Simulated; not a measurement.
# How much light Ga₂O₃ reflects

Ga₂O₃, monoclinic, space group C2/m (No. 12), with a = 12.277 Å, b = 3.047 Å, c = 5.811 Å and β = 103.7°. The response was computed with PBEsol, from independent transitions between the bands, on a mesh of 10 × 10 × 6 k-points with the bands interpolated in between, with Gaussian lines of 0.17 eV full width. The curve follows from the dielectric function for the field along y.

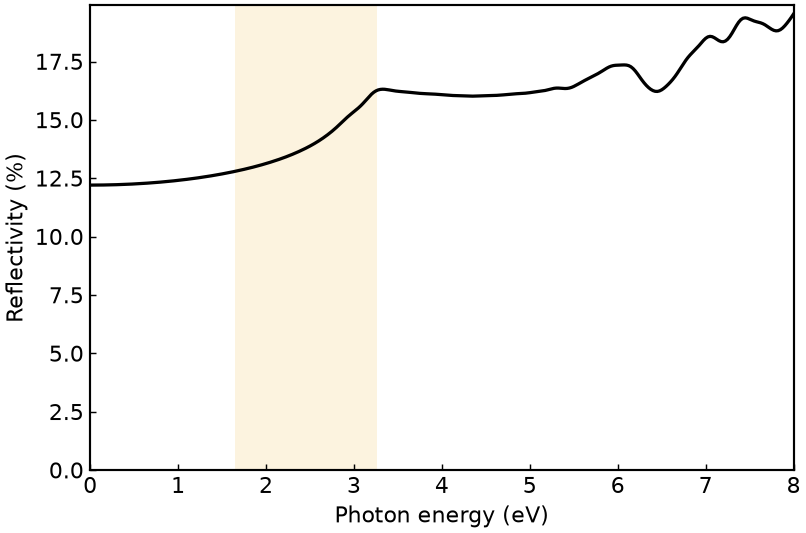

At normal incidence a surface in air reflects 12.4 % of light of 1.0 eV. Visible light is shaded.

The attraction between electron and hole is left out; it would move strength to lower energies. Local fields are left out too. The gap of PBEsol is as a rule too small: direct transitions that show just above it here may need more energy in the real crystal.

Cost of the run (SCF, optical response and bands, PBEsol, Ga2O3, 10 atoms, k-mesh 8×8×4, cutoff 420 eV, dense mesh 10×10×6): 3.1 min of wall time on 4 threads of Arm Neoverse V2, shared host.
